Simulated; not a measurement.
## Mg6O6F (charge −1): single-point calculation

System: Mg6O6F (defect cell, 13 atoms in the cell, total charge −1).
Method: DFT PBEsol, scalar-relativistic, plane waves, PAW, PAW set soft_1, no spin polarisation.

The structure derives from a Materials Project entry. Figures and captions count atoms from 1; the log counts them from 0 in places.

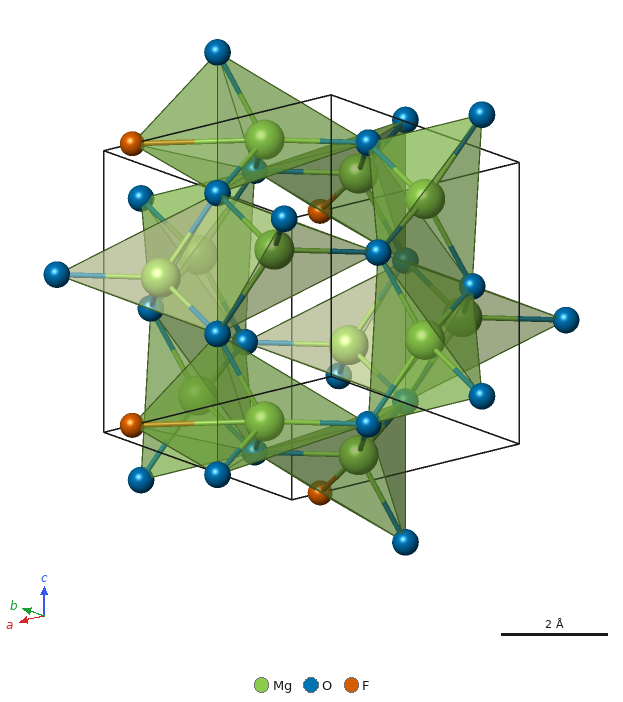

*The input geometry (polyhedral view of the cell of the calculation, seen at an oblique angle; polyhedra are completed across the faces of the cell).*

**Input**
```yaml
crystal:
  lattice:
    - [5.5908553031, 0.0, 0.0]
    - [0.0, 5.5908553031, 0.0]
    - [0.0, 0.0, 5.5908553031]
  atoms:
    - { symbol: Mg, position: [0.25, 0.0, 0.5] }
    - { symbol: Mg, position: [0.0, 0.5, 0.25] }
    - { symbol: Mg, position: [0.5, 0.75, 0.0] }
    - { symbol: Mg, position: [0.75, 0.0, 0.5] }
    - { symbol: Mg, position: [0.0, 0.5, 0.75] }
    - { symbol: Mg, position: [0.5, 0.25, 0.0] }
    - { symbol: O, position: [0.25, 0.5, 0.0] }
    - { symbol: O, position: [0.5, 0.0, 0.25] }
    - { symbol: O, position: [0.0, 0.75, 0.5] }
    - { symbol: O, position: [0.75, 0.5, 0.0] }
    - { symbol: O, position: [0.5, 0.0, 0.75] }
    - { symbol: O, position: [0.0, 0.25, 0.5] }
    - { symbol: F, position: [0.8750255931, 0.0, 0.0] }
total_charge: -1
basis:
  ecutwfc: 420
kpoints:
  mp_grid: { grid: [4, 4, 4] }
hamiltonian:
  xc: pbesol
  pseudopotentials: { kind: paw, paw: { folder: soft_1 } }
scf:
  occupations: { method: gaussian, width: 0.05 }
output:
  forces: true
  stress: true
  eigenvalues: true
  write_density: true
  write_potential: true
  elf: true
  volumetric_format: npy
```

Run on 4 threads of Intel Xeon @ 2.60GHz (Ice Lake), 24 GiB of memory available, shared host.

Run as:
```bash
dft run input.yaml --threads 4 --pin off --max-ram 8192MiB --backend cpu --events-out ev --progress --plain --runs-dir out
```

**What the program printed**
```
Warning: [file] the record states the generating functional pbe (its physics header spells it `PBE`), which answers neither for hamiltonian.xc's functional nor for the pbesol family's — results may be inconsistent (PPs are generated against a specific XC)
Warning: [file] the record states the generating functional pbe (its physics header spells it `PBE`), which answers neither for hamiltonian.xc's functional nor for the pbesol family's — results may be inconsistent (PPs are generated against a specific XC)
Warning: [file] the record states the generating functional pbe (its physics header spells it `PBE`), which answers neither for hamiltonian.xc's functional nor for the pbesol family's — results may be inconsistent (PPs are generated against a specific XC)
Engine: dft, x86_64-unknown-linux-gnu
Pseudopotentials: kind: paw
Pseudopotential: Mg, paw, valence charge 10, recommended cutoff 420 eV (normal), [file]
Pseudopotential: O, paw, valence charge 6, recommended cutoff 420 eV (normal), [file]
Pseudopotential: F, paw, valence charge 7, recommended cutoff 420 eV (normal), [file]
Functional definition: PBEsol
  exchange = pbesol_x
  correlation = pbesol_c
Crystal: 13 atoms, lattice volume = 174.757 Å³
Basis set: ecut = 420 eV, 3407 PW (Γ), exchange–correlation on 80×80×80 points (8 copies of the dense FFT grid, shifted against one another)
Bands: 65, of which v1, the nominal top of the filled ones, is band 52 counted from 1 (51 counted from 0)
Symmetry: 4 space group operations
Space group: Pmm2 (ITA 25), of the structure as read, at distance tolerance 5.6e-5 Å
k-points: 27 of 64 (time reversal used)
Non-local potential: Mg, projectors of the file, l = 0: 3, l = 1: 2, l = 2: 1
Non-local potential: O, projectors of the file, l = 0: 2, l = 1: 2, l = 2: 1
Non-local potential: F, projectors of the file, l = 0: 2, l = 1: 2, l = 2: 1
PAW form: soft (Blöchl's): semilocal exchange-correlation on the pseudo side does not see the compensation charge
PAW frozen core: Mg, regenerated for the run's functional, and the local potential with it (the file was generated under x = pbe(κ = 0.804, μ = 0.2195149727645171), c = pbe(β = 0.06672455060314922))
PAW frozen core: O, regenerated for the run's functional, and the local potential with it (the file was generated under x = pbe(κ = 0.804, μ = 0.2195149727645171), c = pbe(β = 0.06672455060314922))
PAW frozen core: F, regenerated for the run's functional, and the local potential with it (the file was generated under x = pbe(κ = 0.804, μ = 0.2195149727645171), c = pbe(β = 0.06672455060314922))
PAW one-centre angular grid: Mg, 110 points (default); XC on 64 Gauss nodes
PAW one-centre angular grid: O, 110 points (default); XC on 64 Gauss nodes
PAW one-centre angular grid: F, 110 points (default); XC on 64 Gauss nodes
Initial density: superposition of atomic densities (chi_scale 0.1, normalization cell, long waves kept (reshape's long-wave potential 0.31 eV rms))
Initial wavefunctions: pseudopotential atomic-orbital guess
Functional: x = pbesol(κ = 0.804, μ = 0.12345679012345678), c = pbesol(β = 0.046)
SCF iter   1: F=—  HF=-15659.942919 eV  |F-HF|=—  |Δ(HF+E_count)|=         —  Δρ=2.65e-1  dr2=1.64e2  ethr=3.10e-3  ⟨swp⟩=6.4  Hψ=7533  notcnv=0  defer=25
preconditioner: auto → LDOS  [metal: Δε(μ)=0.017 eV  Ē_g=10.747 eV  σ=0.050 eV  W_gap=0.19  n_scr=32 (ndim 8)  ℏωp=18.6 eV  f_vac=0.037  D(μ)=10.47/eV (n_scr^D=92)  β→1.0]
SCF iter   2: F=—  HF=-15649.423616 eV  |F-HF|=—  |Δ(HF+E_count)|=    1.05e1  Δρ=7.84e-2  dr2=9.71e0  ethr=3.10e-3  ⟨swp⟩=4.0  Hψ=4002  notcnv=0  defer=177
SCF iter   3: F=—  HF=-15649.240770 eV  |F-HF|=—  |Δ(HF+E_count)|=   1.83e-1  Δρ=7.18e-2  dr2=7.32e0  ethr=3.10e-3  ⟨swp⟩=3.1  Hψ=3923  notcnv=0  defer=187
SCF iter   4: F=—  HF=-15648.079121 eV  |F-HF|=—  |Δ(HF+E_count)|=    1.16e0  Δρ=3.65e-2  dr2=2.12e0  ethr=3.10e-3  ⟨swp⟩=3.0  Hψ=3092  notcnv=0  defer=179
SCF iter   5: F=—  HF=-15647.705292 eV  |F-HF|=—  |Δ(HF+E_count)|=   3.74e-1  Δρ=1.24e-2  dr2=3.61e-1  ethr=2.04e-3  ⟨swp⟩=2.0  Hψ=2849  notcnv=0  defer=183
SCF iter   6: F=—  HF=-15647.650309 eV  |F-HF|=—  |Δ(HF+E_count)|=   5.50e-2  Δρ=6.60e-3  dr2=1.30e-1  ethr=3.47e-4  ⟨swp⟩=2.1  Hψ=2611  notcnv=0  defer=183
SCF iter   7: F=—  HF=-15647.621247 eV  |F-HF|=—  |Δ(HF+E_count)|=   2.91e-2  Δρ=2.32e-3  dr2=1.91e-2  ethr=1.25e-4  ⟨swp⟩=2.7  Hψ=2224  notcnv=0  defer=183
SCF iter   8: F=—  HF=-15647.621325 eV  |F-HF|=—  |Δ(HF+E_count)|=   7.80e-5  Δρ=2.86e-3  dr2=1.30e-2  ethr=1.83e-5  ⟨swp⟩=2.1  Hψ=2956  notcnv=0  defer=181
SCF iter   9: F=—  HF=-15647.618224 eV  |F-HF|=—  |Δ(HF+E_count)|=   3.10e-3  Δρ=5.04e-4  dr2=7.04e-4  ethr=1.25e-5  ⟨swp⟩=2.0  Hψ=2300  notcnv=0  defer=181
SCF iter  10: F=—  HF=-15647.618094 eV  |F-HF|=—  |Δ(HF+E_count)|=   1.30e-4  Δρ=7.77e-5  dr2=1.18e-5  ethr=6.77e-7  ⟨swp⟩=2.0  Hψ=2330  notcnv=0  defer=181
SCF iter  11: F=—  HF=-15647.617736 eV  |F-HF|=—  |Δ(HF+E_count)|=   3.59e-4  Δρ=5.57e-5  dr2=4.54e-6  ethr=1.14e-8  ⟨swp⟩=2.0  Hψ=2335  notcnv=0  defer=181
SCF iter  12: F=—  HF=-15647.617736 eV  |F-HF|=—  |Δ(HF+E_count)|=   1.73e-7  Δρ=1.73e-5  dr2=3.98e-7  ethr=4.36e-9  ⟨swp⟩=2.0  Hψ=2277  notcnv=0  defer=181
SCF iter  13: F=-15647.617737 eV  HF=-15647.617737 eV  |F-HF|=8.85e-8  |Δ(HF+E_count)|=   5.30e-7  Δρ=5.44e-6  dr2=3.79e-8  ethr=9.62e-11  ⟨swp⟩=17.2  Hψ=13539  notcnv=0
SCF 1 converged in 13 iterations: F = -15647.617737 eV  dr2 = 3.79e-8
  greatest PAW one-centre occupation: 1.000 electrons in one spin orbital (limit 2), on the Mg atom at site 0 (counted from 0), in its partial waves of l = 0
```

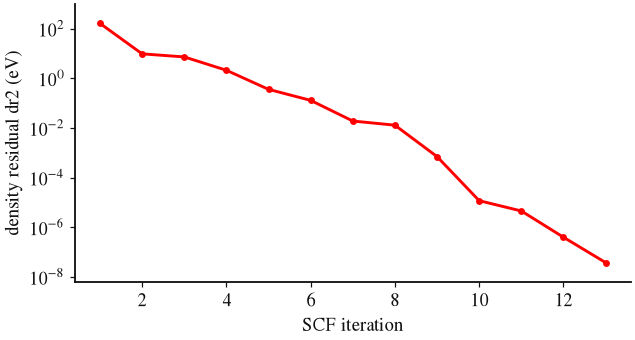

*Convergence of the self-consistent field: density residual dr2 against the SCF iteration.*

The residual falls at every step.

```
SCF converged after 13 iterations
Free energy (F): -15647.617737 eV
Harris-Foulkes:  -15647.617737 eV  (|F-HF|=8.85e-8)
Internal energy: -15647.617737 eV  (E = F + TS)
E sigma→0 (E₀):  -15647.617737 eV
Fermi energy:    4.986867 eV
--- Per-component energies (eV) ---
  E_band       = -2191.745904
  E_kinetic    = 1653.586425
  E_local      = -13797.622176  (includes V_loc(G=0)·N_el)
  E_nonlocal   = 1576.318567
  E_hartree    = 4910.282615
  E_xc         = -674.090894
  E_vxc        = -868.147770  (∫ρ·V_xc dr)
  E_paw        = -2874.767211  (= ΣΔE_a)
  E_vpaw       = -576.445382  (= ΣTr[D̂ρ^β])
  E_aug_tail   = 0.004636  (compensation charges beyond the density's cutoff)
  E_ewald      = -6441.937042
  E_core_change = 0.607344  (= ΣΔE_core)
  E_smearing   = -0.000000  (= −TS)
  E_closure    = -0.000000  (closes the sum)
  E_deformation_potential = -12.240017  (in the stress; not in F)
  Σ components = -15647.617737   (vs F -15647.617737, Δ=0.00e0)
--- Forces (eV/Å), atoms counted from 1 ---
  atom   1  Mg    -0.27189096     0.00000000     0.00000000
  atom   2  Mg    -0.27367242     0.00000000    -0.51418135
  atom   3  Mg     1.00281668     0.84861557     0.00000000
  atom   4  Mg     0.40676529     0.00000000     0.00000000
  atom   5  Mg    -0.27367242     0.00000000     0.51418135
  atom   6  Mg     1.00281668    -0.84861557     0.00000000
  atom   7  O      0.26683386     0.00000000     0.00000000
  atom   8  O     -1.27713149     0.00000000     0.93372905
  atom   9  O      0.15326814    -0.48262592     0.00000000
  atom  10  O     -0.54110051     0.00000000     0.00000000
  atom  11  O     -1.27713149    -0.00000000    -0.93372905
  atom  12  O      0.15326814     0.48262592     0.00000000
  atom  13  F      0.92886864     0.00000000     0.00000000
  max |Σ_I F_I| component: 3.81e-5 eV/Å
--- Stress (GPa, compression-positive) ---
       -2.656428       0.000000       0.000000
        0.000000      -3.744629       0.000000
        0.000000       0.000000      -3.464353
  P = ⅓ Tr σ = -3.2885 GPa (-32.885 kbar)
--- Band table (eV; the first three rows and the last of 27) ---
  k-point 0: bands = ["-68.5733", "-68.5662", "-68.4422", "-68.4222", "-68.3537", "-68.3466", "-35.5647", "-35.5514", "-35.5349", "-35.5327", "-35.5218", "-35.4430", "-35.4344", "-35.4160", "-35.4027", "-35.3976", "-35.3678", "-35.3476", "-35.3379", "-35.3218", "-35.3066", "-35.3002", "-35.2969", "-35.2230", "-15.3463", "-12.8472", "-12.4727", "-12.2515", "-12.0214", "-11.8682", "-11.7606", "-0.1659", "-0.1040", "0.4599", "0.5429", "0.5543", "0.6382", "1.6730", "1.7369", "1.9371", "1.9971", "2.2017", "2.2339", "2.3903", "2.4638", "2.5806", "3.0723", "3.1534", "3.2279", "3.6409", "3.6826", "3.7201", "6.1776", "10.1289", "11.1396", "11.1521", "11.1706", "12.6645", "12.7202", "12.9563", "13.0767", "13.3645", "13.6427", "13.9923", "14.0265"]
  k-point 1: bands = ["-68.5722", "-68.5672", "-68.4422", "-68.4221", "-68.3537", "-68.3466", "-35.5629", "-35.5530", "-35.5334", "-35.5233", "-35.5198", "-35.4563", "-35.4345", "-35.4160", "-35.4024", "-35.3979", "-35.3673", "-35.3484", "-35.3378", "-35.3216", "-35.3064", "-35.3002", "-35.2969", "-35.2230", "-15.3431", "-12.7949", "-12.5292", "-12.1878", "-12.0210", "-11.8787", "-11.8302", "-0.1642", "-0.0593", "0.5355", "0.5968", "0.6179", "0.8645", "1.5890", "1.7917", "1.8486", "1.8970", "2.2829", "2.3146", "2.3945", "2.4311", "2.5025", "2.7057", "3.0758", "3.1536", "3.4814", "3.6866", "3.7488", "6.7974", "9.5961", "10.9561", "11.0634", "11.4112", "12.0860", "13.0106", "13.0445", "13.4655", "13.4666", "13.6904", "13.7739", "14.2698"]
  k-point 2: bands = ["-68.5698", "-68.5697", "-68.4422", "-68.4221", "-68.3537", "-68.3466", "-35.5602", "-35.5555", "-35.5312", "-35.5255", "-35.4888", "-35.4877", "-35.4345", "-35.4160", "-35.4020", "-35.3982", "-35.3667", "-35.3493", "-35.3378", "-35.3215", "-35.3063", "-35.3002", "-35.2969", "-35.2230", "-15.3398", "-12.6750", "-12.6534", "-12.0411", "-12.0206", "-12.0091", "-11.8627", "-0.1603", "-0.0853", "0.5135", "0.5816", "1.2172", "1.3246", "1.5269", "1.5764", "1.7827", "1.7843", "2.0257", "2.0655", "2.3498", "2.4137", "2.4255", "2.5825", "3.0792", "3.1537", "3.3803", "3.6914", "3.7918", "7.6668", "8.7698", "10.8009", "11.1812", "11.4818", "12.0382", "12.2898", "13.0876", "13.4112", "14.1069", "14.3483", "14.4170", "14.4488"]
  k-point 26: bands = ["-68.5698", "-68.5697", "-68.4416", "-68.4228", "-68.3503", "-68.3501", "-35.5601", "-35.5556", "-35.5306", "-35.5257", "-35.4893", "-35.4878", "-35.4327", "-35.4179", "-35.4009", "-35.3675", "-35.3597", "-35.3496", "-35.3417", "-35.3409", "-35.3067", "-35.3023", "-35.2677", "-35.2655", "-15.3303", "-12.4875", "-12.3484", "-12.3300", "-12.0912", "-12.0526", "-12.0414", "0.4927", "0.8684", "0.9403", "0.9501", "1.0242", "1.1689", "1.1728", "1.2013", "1.9985", "2.0026", "2.0065", "2.1353", "2.1469", "2.2021", "2.2444", "2.2674", "2.3826", "2.5479", "3.1300", "3.5192", "3.6824", "8.9835", "10.2928", "10.3115", "10.3352", "10.8469", "11.3428", "11.4559", "12.2423", "15.0068", "15.0916", "15.1101", "15.1514", "15.2139"]
```

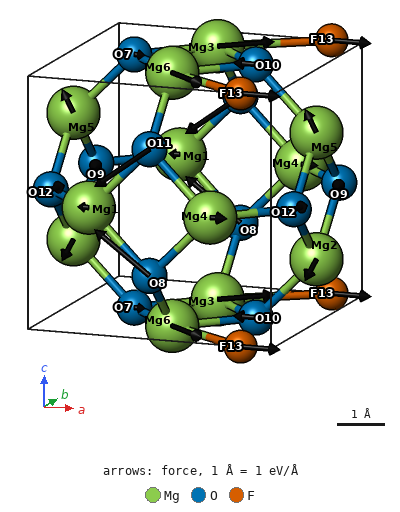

*Forces on the atoms as black arrows (ball-and-stick view of the cell of the calculation, seen slightly off an axis; atoms are numbered from 1 in the order of the input).*

The largest act on O8, O11 (1.58 eV/Å); Mg3, Mg6 (1.31 eV/Å); F13 (0.93 eV/Å); Mg2, Mg5 (0.58 eV/Å), among others. The geometry is not a stationary point of this energy.

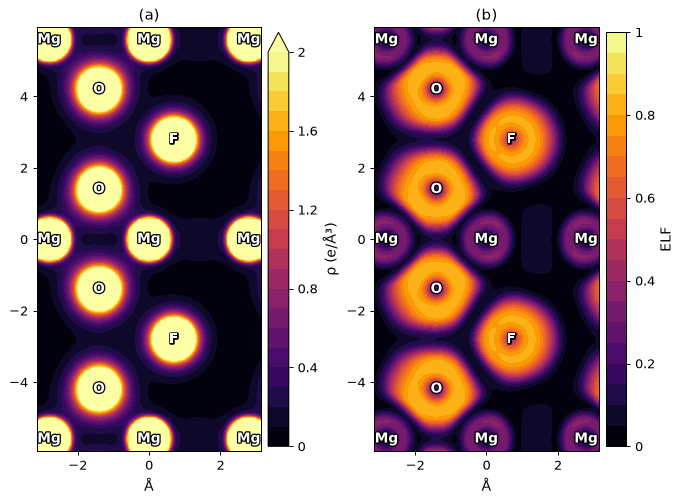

*(a) valence electron density; (b) ELF on the (010) plane of the calculation cell.*

The section cuts through Mg, O and F sites. Mg–O (1.98 Å): ρ at the midpoint is about 0.47 e/Å³; the ELF is about 0.40 at the midpoint. Away from the nuclei the density in this plane falls to 0.02 e/Å³ at its lowest. The fields are those of the smooth PAW valence density.

**Summary**

```csv
quantity,value
outcome,converged
electrons treated,104
free energy,−15647.6177 eV
Fermi energy,4.987 eV
gap on the k-point mesh,2.38 eV
pressure,−3.29 GPa
largest force (length of the vector),1.582 eV/Å
wall time,8.5 s (CPU time 33 s)
peak memory,0.65 GiB
```

**Remarks**

Warnings of the run: the PAW datasets were made with another functional.
